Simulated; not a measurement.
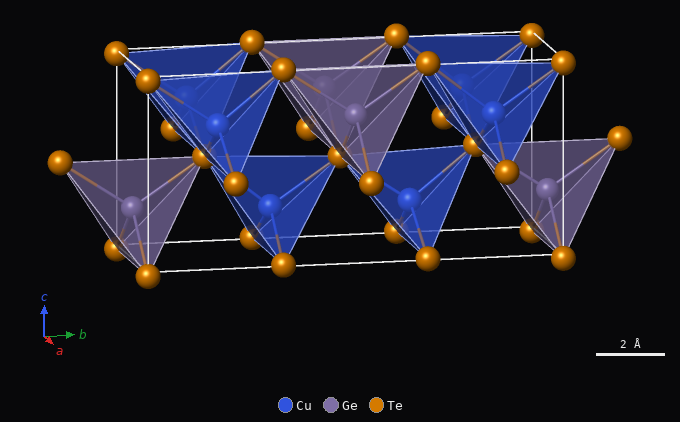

Fig. 1: The input geometry (polyhedral view of the cell 2 times as large as that of the calculation, set on its symmetry axes, seen slightly off an axis; polyhedra are completed across the faces of the cell).

## Single-point calculation of Cu2GeTe3

The run: single-point calculation of Cu2GeTe3 (Imm2, 6 atoms in the cell). Method and program: DFT PBEsol, scalar-relativistic, plane waves, PAW, no spin polarisation.

The structure derives from a Materials Project entry. It belongs to a series of runs on one base structure; here: bands on a fine mesh, Fermi surface.

The program's output:
```
basis.fft_grid_basis auto: the FFT boxes are laid along the combinations [[1, 1, 0], [0, 1, 0], [0, 1, 1]] of the cell's own vectors, 5.920, 7.306 and 4.292 Å long. The dense box has 40×50×30 points. Along the cell's own vectors, as sized, it would have 50×50×50, 2.08 times as many. Of the 4 symmetry operations that the crystal satisfies within crystal.symmetry.tolerance (time reversal apart; of a slab, those that keep its plane) the dense box along the cell's own vectors carries 4, and the one as laid loses 3 of those. basis.fft_grid_basis: typed keeps the cell's own vectors: state it where this run's energies or levels are differenced outside the engine with another run's, or held beside a run that keeps those vectors. Those combinations have planes normal to reciprocal vector 3, as the cell's own vectors have. Each planar average written beside output.write_density, output.write_potential has a row for each plane of the box: 30. The volumetric files lie along those combinations, not along the cell's own vectors: a cube or XSF file states them, and fields.json those of NumPy files.
Engine: dft, aarch64-unknown-linux-gnu
Pseudopotentials: kind: paw
Pseudopotential: Cu, paw, valence charge 19, recommended cutoff 420 eV (normal), Cu.paw
Pseudopotential: Ge, paw, valence charge 14, recommended cutoff 420 eV (normal), Ge.paw
Pseudopotential: Te, paw, valence charge 16, recommended cutoff 420 eV (normal), Te.paw
Functional definition: PBEsol
  exchange = pbesol_x
  correlation = pbesol_c
Crystal: 6 atoms, lattice volume = 160.747 Å³
Basis set: ecut = 420 eV, 3135 PW (Γ), FFT grids on a1+a2, a2, a2+a3, exchange–correlation on 80×100×60 points (8 copies of the dense FFT grid, shifted against one another)
Bands: 60, of which v1, the nominal top of the filled ones, is band 50 counted from 1 (49 counted from 0)
Symmetry: 4 space group operations
Space group: Imm2 (ITA 44), of the structure as read, at distance tolerance 5.4e-5 Å
k-points: 95 of 512 (time reversal used)
Non-local potential: Cu, projectors of the file, l = 0: 3, l = 1: 2, l = 2: 3, l = 3: 1
Non-local potential: Ge, projectors of the file, l = 0: 2, l = 1: 2, l = 2: 3, l = 3: 1
Non-local potential: Te, projectors of the file, l = 0: 2, l = 1: 2, l = 2: 2, l = 3: 2
PAW form: soft (Blöchl's): semilocal exchange-correlation on the pseudo side does not see the compensation charge
PAW frozen core: Cu, regenerated for the run's functional, and the local potential with it (the file was generated under x = pbe(κ = 0.804, μ = 0.2195149727645171), c = pbe(β = 0.06672455060314922))
PAW frozen core: Ge, regenerated for the run's functional, and the local potential with it (the file was generated under x = pbe(κ = 0.804, μ = 0.2195149727645171), c = pbe(β = 0.06672455060314922))
PAW frozen core: Te, regenerated for the run's functional, and the local potential with it (the file was generated under x = pbe(κ = 0.804, μ = 0.2195149727645171), c = pbe(β = 0.06672455060314922))
PAW one-centre angular grid: Cu, 590 points (default); XC on 64 Gauss nodes
PAW one-centre angular grid: Ge, 590 points (default); XC on 64 Gauss nodes
PAW one-centre angular grid: Te, 590 points (default); XC on 64 Gauss nodes
Initial density: superposition of atomic densities (neutral atoms: chi_scale 0, normalization atom), corrected by the library's trained network
Initial wavefunctions: pseudopotential atomic-orbital guess
Functional: x = pbesol(κ = 0.804, μ = 0.12345679012345678), c = pbesol(β = 0.046)
SCF iter   1: F=—  HF=-38135.897105 eV  |F-HF|=—  |Δ(HF+E_count)|=         —  Δρ=9.08e-3  dr2=8.75e-2  ethr=1.77e-3  ⟨swp⟩=6.6  Hψ=21905  notcnv=0  defer=106
preconditioner: auto → Kerker (q_TF=auto, 2.521 Å⁻¹)  [metal: Δε(μ)=0.035 eV  Ē_g=8.110 eV  σ=0.050 eV  W_gap=0.37  n_scr=38 (ndim 8)  ℏωp=19.4 eV  f_vac=0.115  D(μ)=0.87/eV (n_scr^D=0)]
SCF iter   2: F=—  HF=-38135.898571 eV  |F-HF|=—  |Δ(HF+E_count)|=   1.47e-3  Δρ=8.30e-3  dr2=7.05e-2  ethr=8.75e-5  ⟨swp⟩=2.0  Hψ=11854  notcnv=0  defer=403
preconditioner: auto → LDOS  [metal: Δε(μ)=0.013 eV  Ē_g=8.227 eV  σ=0.050 eV  W_gap=0.15  n_scr=38 (ndim 8)  ℏωp=19.4 eV  f_vac=0.114  D(μ)=1.15/eV (n_scr^D=2)  β→1.0]
SCF iter   3: F=—  HF=-38135.881138 eV  |F-HF|=—  |Δ(HF+E_count)|=   1.74e-2  Δρ=6.14e-4  dr2=5.62e-4  ethr=7.05e-5  ⟨swp⟩=2.0  Hψ=7307  notcnv=0  defer=403
SCF iter   4: F=—  HF=-38135.881306 eV  |F-HF|=—  |Δ(HF+E_count)|=   1.68e-4  Δρ=1.84e-4  dr2=5.71e-5  ethr=5.62e-7  ⟨swp⟩=2.0  Hψ=10050  notcnv=0  defer=403
SCF iter   5: F=—  HF=-38135.881325 eV  |F-HF|=—  |Δ(HF+E_count)|=   1.93e-5  Δρ=2.03e-4  dr2=5.19e-5  ethr=5.71e-8  ⟨swp⟩=2.0  Hψ=9409  notcnv=0  defer=403
SCF iter   6: F=—  HF=-38135.881320 eV  |F-HF|=—  |Δ(HF+E_count)|=   5.48e-6  Δρ=1.43e-4  dr2=2.65e-5  ethr=5.19e-8  ⟨swp⟩=2.0  Hψ=7863  notcnv=0  defer=403
SCF iter   7: F=—  HF=-38135.881318 eV  |F-HF|=—  |Δ(HF+E_count)|=   1.99e-6  Δρ=3.87e-5  dr2=1.72e-6  ethr=2.65e-8  ⟨swp⟩=2.0  Hψ=6322  notcnv=0  defer=403
SCF iter   8: F=—  HF=-38135.881323 eV  |F-HF|=—  |Δ(HF+E_count)|=   5.64e-6  Δρ=3.43e-6  dr2=7.99e-9  ethr=1.72e-9  ⟨swp⟩=2.0  Hψ=7858  notcnv=0  defer=403
SCF iter   9: F=—  HF=-38135.881323 eV  |F-HF|=—  |Δ(HF+E_count)|=   2.95e-8  Δρ=1.90e-6  dr2=4.41e-9  ethr=7.99e-12  ⟨swp⟩=2.2  Hψ=10077  notcnv=0  defer=403
SCF iter  10: F=—  HF=-38135.881323 eV  |F-HF|=—  |Δ(HF+E_count)|=   2.67e-9  Δρ=4.60e-7  dr2=6.65e-10  ethr=4.41e-12  ⟨swp⟩=2.0  Hψ=9292  notcnv=0  defer=403
SCF iter  11: F=—  HF=-38135.881323 eV  |F-HF|=—  |Δ(HF+E_count)|=  1.24e-10  Δρ=2.28e-7  dr2=8.27e-11  ethr=1.00e-12  ⟨swp⟩=2.0  Hψ=9289  notcnv=0  defer=403
SCF iter  12: F=-38135.881323 eV  HF=-38135.881323 eV  |F-HF|=0.00e0  |Δ(HF+E_count)|=  1.46e-11  Δρ=5.96e-8  dr2=4.51e-12  ethr=1.00e-12  ⟨swp⟩=11.5  Hψ=32580  notcnv=0
SCF 1 converged in 12 iterations: F = -38135.881323 eV  dr2 = 4.51e-12
  greatest PAW one-centre occupation: 1.000 electrons in one spin orbital (limit 2), on the Cu atom at site 0 (counted from 0), in its partial waves of l = 0
```

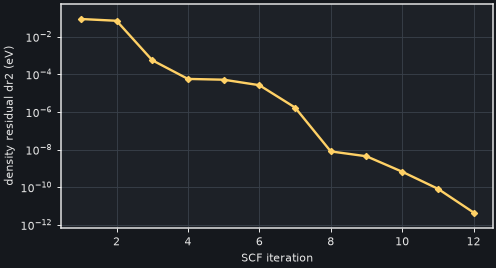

Fig. 2: Convergence of the self-consistent field: density residual dr2 against the SCF iteration. The residual falls at every step.

```
NSCF: frozen V_eff on 428 k-points
SCF converged after 12 iterations
Free energy (F): -38135.881323 eV
Harris-Foulkes:  -38135.881323 eV  (|F-HF|=0.00e0)
Internal energy: -38135.879983 eV  (E = F + TS)
E sigma→0 (E₀):  -38135.880653 eV
Entropy (-TS):   -0.001340 eV (-0.223 meV/atom)
Fermi energy:    8.812982 eV
--- Per-component energies (eV) ---
  E_band       = -1961.115659
  E_kinetic    = 1253.410066
  E_local      = -17986.236712  (includes V_loc(G=0)·N_el)
  E_nonlocal   = 289.909262
  E_hartree    = 8728.098311
  E_xc         = -620.388594
  E_vxc        = -604.468388  (∫ρ·V_xc dr)
  E_paw        = -18995.448966  (= ΣΔE_a)
  E_vpaw       = -2369.926995  (= ΣTr[D̂ρ^β])
  E_aug_tail   = 0.000248  (compensation charges beyond the density's cutoff)
  E_ewald      = -10807.678384
  E_core_change = 2.454786  (= ΣΔE_core)
  E_smearing   = -0.001340  (= −TS)
  E_closure    = 0.000000  (closes the sum)
  Σ components = -38135.881323   (vs F -38135.881323, Δ=0.00e0)
--- Forces (eV/Å), atoms counted from 1 ---
  atom   1  Cu     0.00000000    -0.00256426     0.00939389
  atom   2  Cu     0.00000000     0.00256426     0.00939389
  atom   3  Ge     0.00000000     0.00000000    -0.00140193
  atom   4  Te     0.00000000     0.00295579    -0.00791931
  atom   5  Te     0.00000000    -0.00295579    -0.00791931
  atom   6  Te     0.00000000    -0.00000000    -0.00154758
  max |Σ_I F_I| component: 3.62e-7 eV/Å
--- Stress (GPa, compression-positive) ---
       -1.257154      -0.000000       0.000000
       -0.000000      -1.304487       0.000000
        0.000000       0.000000      -1.275461
  P = ⅓ Tr σ = -1.2790 GPa (-12.790 kbar)
--- Band table (eV; the first three rows and the last of 95) ---
  k-point 0: bands = ["-103.2856", "-103.2856", "-60.8436", "-60.8435", "-60.8298", "-60.8298", "-60.8028", "-60.8028", "-28.5984", "-28.5919", "-28.4984", "-28.4525", "-28.4297", "-28.2306", "-28.2301", "-28.1796", "-28.1795", "-28.1788", "-28.1785", "-28.0577", "-28.0567", "-28.0561", "-28.0553", "-16.5475", "-16.5468", "-16.5221", "-16.5197", "-16.5105", "-4.3114", "-2.7237", "-2.4952", "0.6454", "3.9108", "3.9811", "4.3717", "5.0896", "5.2562", "5.3125", "5.3545", "5.3971", "6.1491", "6.2176", "6.2361", "6.3276", "6.4163", "6.5269", "7.4663", "8.2733", "8.8654", "8.9757", "9.0548", "10.2834", "11.0858", "11.4035", "12.0257", "12.0864", "13.4791", "14.9892", "15.0448", "15.2859"]
  k-point 1: bands = ["-103.2856", "-103.2856", "-60.8436", "-60.8435", "-60.8298", "-60.8298", "-60.8028", "-60.8028", "-28.5982", "-28.5919", "-28.4985", "-28.4525", "-28.4296", "-28.2306", "-28.2301", "-28.1797", "-28.1795", "-28.1789", "-28.1786", "-28.0575", "-28.0566", "-28.0562", "-28.0554", "-16.5479", "-16.5464", "-16.5221", "-16.5198", "-16.5105", "-4.2154", "-2.7074", "-2.4800", "0.5935", "3.8889", "4.0715", "4.4451", "4.9430", "5.1290", "5.2795", "5.3151", "5.3376", "6.1390", "6.1721", "6.2148", "6.2559", "6.4771", "6.5073", "7.1878", "7.9744", "8.5215", "8.6953", "9.3208", "10.6592", "11.1761", "11.6138", "12.6463", "12.6995", "13.3520", "14.0911", "14.3530", "14.9311"]
  k-point 2: bands = ["-103.2856", "-103.2856", "-60.8436", "-60.8435", "-60.8298", "-60.8298", "-60.8028", "-60.8028", "-28.5976", "-28.5921", "-28.4986", "-28.4525", "-28.4296", "-28.2304", "-28.2299", "-28.1797", "-28.1794", "-28.1790", "-28.1787", "-28.0570", "-28.0565", "-28.0561", "-28.0557", "-16.5487", "-16.5454", "-16.5220", "-16.5200", "-16.5105", "-3.9399", "-2.6670", "-2.4835", "0.4382", "3.8002", "4.2390", "4.5440", "4.6035", "4.9346", "5.2611", "5.3063", "5.3281", "6.0605", "6.1229", "6.2165", "6.2262", "6.4970", "6.5901", "6.7879", "7.2540", "7.7088", "8.2621", "9.7289", "11.1465", "11.3719", "11.7532", "12.8000", "13.2099", "13.4682", "13.6758", "14.3607", "14.6578"]
  k-point 94: bands = ["-103.2856", "-103.2856", "-60.8436", "-60.8435", "-60.8298", "-60.8298", "-60.8028", "-60.8028", "-28.5984", "-28.5919", "-28.4985", "-28.4525", "-28.4297", "-28.2311", "-28.2297", "-28.1801", "-28.1791", "-28.1788", "-28.1786", "-28.0577", "-28.0567", "-28.0561", "-28.0554", "-16.5475", "-16.5468", "-16.5221", "-16.5197", "-16.5105", "-4.0085", "-3.2538", "-2.5330", "0.9045", "3.9704", "4.6651", "4.8536", "5.1019", "5.1616", "5.2360", "5.2876", "5.4885", "5.8929", "6.1737", "6.1963", "6.2097", "6.6985", "6.9681", "6.9911", "7.7100", "7.9942", "8.7802", "8.8961", "10.0030", "11.0520", "11.4690", "12.3842", "12.5475", "12.6993", "13.9504", "14.2666", "14.3681"]
--- Fermi surface from the table of eigenstates, both spin states counted (twice the sheets' area in a run without spin) ---
  How far the three rows differ hints at the mesh's error and does not bound it.
  reading                E - E_F (eV)   area (Å⁻²)  resistivity times mean free path along x, y, z (Ω·m²), under one mean free path over the surface
  by tetrahedra               -0.0254        3.312  8.4133e-15  1.0592e-14  8.9523e-15
  by the states' slopes       -0.0134        4.722  4.8797e-15  9.9598e-15  6.3279e-15
  on every second point       -0.0234        2.074  1.1593e-14  1.6743e-14  1.7393e-14
```

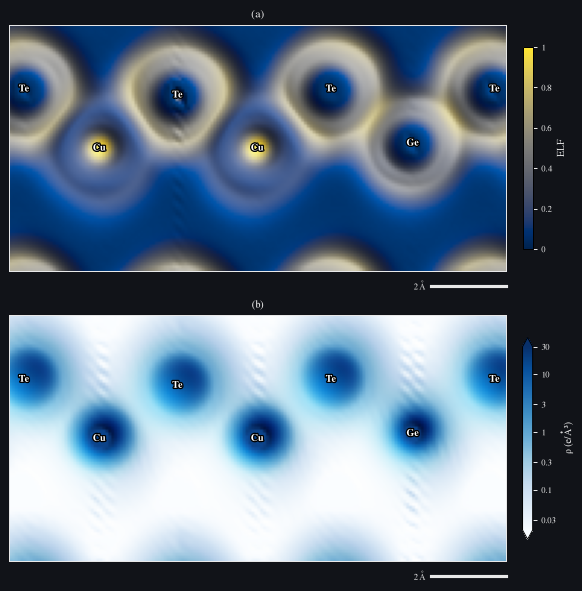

Fig. 3: (a) electron localisation function; (b) valence electron density on the (100) plane of the conventional cell. Atoms in the plane: Cu, Ge and Te. Cu–Te (2.56 Å): ρ at the midpoint is about 0.45 e/Å³; the ELF is about 0.55 at the midpoint. Ge–Te (2.64 Å): the density is about 0.46 e/Å³ at the midpoint; the ELF peaks at about 0.70 between the atoms. Away from the nuclei the density in this plane falls to 0.008 e/Å³ at its lowest. The strong features right at Cu lie inside the PAW spheres (semicore, d or f shells) and say nothing about bonding. Core electrons are frozen (PAW), so the fields are smoothed inside the atomic spheres.

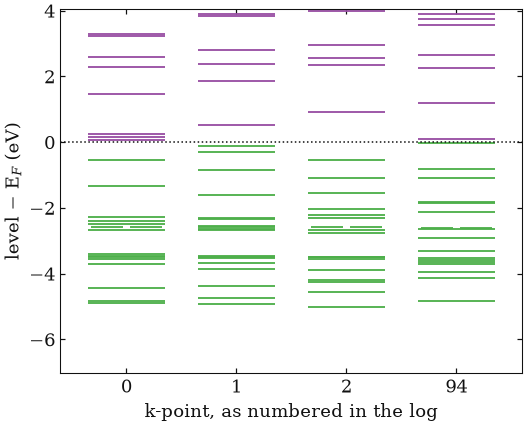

Fig. 4: Kohn–Sham levels near the Fermi level (dotted) at the few k-points that the log prints; levels within 0.02 eV of each other stand side by side. The system is metallic on the full mesh.

The run was set up as follows.

Input file:
```yaml
crystal:
  lattice:
    - [-2.1462017192, 6.3256509517, 2.96010136]
    - [2.1462017192, -6.3256509517, 2.96010136]
    - [2.1462017192, 6.3256509517, -2.96010136]
  atoms:
    - { symbol: Cu, position: [0.905573175, 0.7377231152, 0.1678500598] }
    - { symbol: Cu, position: [0.5698730554, 0.7377231152, 0.8321499402] }
    - { symbol: Ge, position: [0.2604924198, 0.7604924198, 0.5] }
    - { symbol: Te, position: [0.3323561517, 0.0062078166, 0.3261483351] }
    - { symbol: Te, position: [0.6800594815, 0.0062078166, 0.6738516649] }
    - { symbol: Te, position: [0.9786457266, 0.9786457266, 0.0] }
basis:
  ecutwfc: 420
  ecutrho_ratio: 4
kpoints:
  mp_grid: { grid: [8, 8, 8] }
hamiltonian:
  xc: pbesol
scf:
  occupations: { method: gaussian, width: 0.05 }
output:
  forces: true
  stress: true
  eigenvalues: true
  eigenstates:
    nscf_kmesh: { grid: [14, 14, 14] }
    de_dk: true
    e_range: [-2.5, 2.5]
  write_density: true
  write_potential: true
  elf: true
  volumetric_format: npy
```

Launched with:
```bash
dft run input.yaml --threads 8 --pin off --max-ram 15360MiB --backend cpu --events-out ev --progress --plain --runs-dir out
```

Key numbers:

- outcome: converged
- space group (tolerance 0.01 Å): Imm2 (44)
- electrons treated: 100
- free energy: −38135.8813 eV
- Fermi energy: 8.813 eV
- gap on the k-point mesh: none (metallic)
- pressure: −1.28 GPa
- largest force (length of the vector): 0.010 eV/Å
- hardware: 8 threads of Arm Neoverse V2, 24 GiB of memory available, shared host
- wall time: 67 s (CPU time 8.8 min)
- peak memory: 2.5 GiB
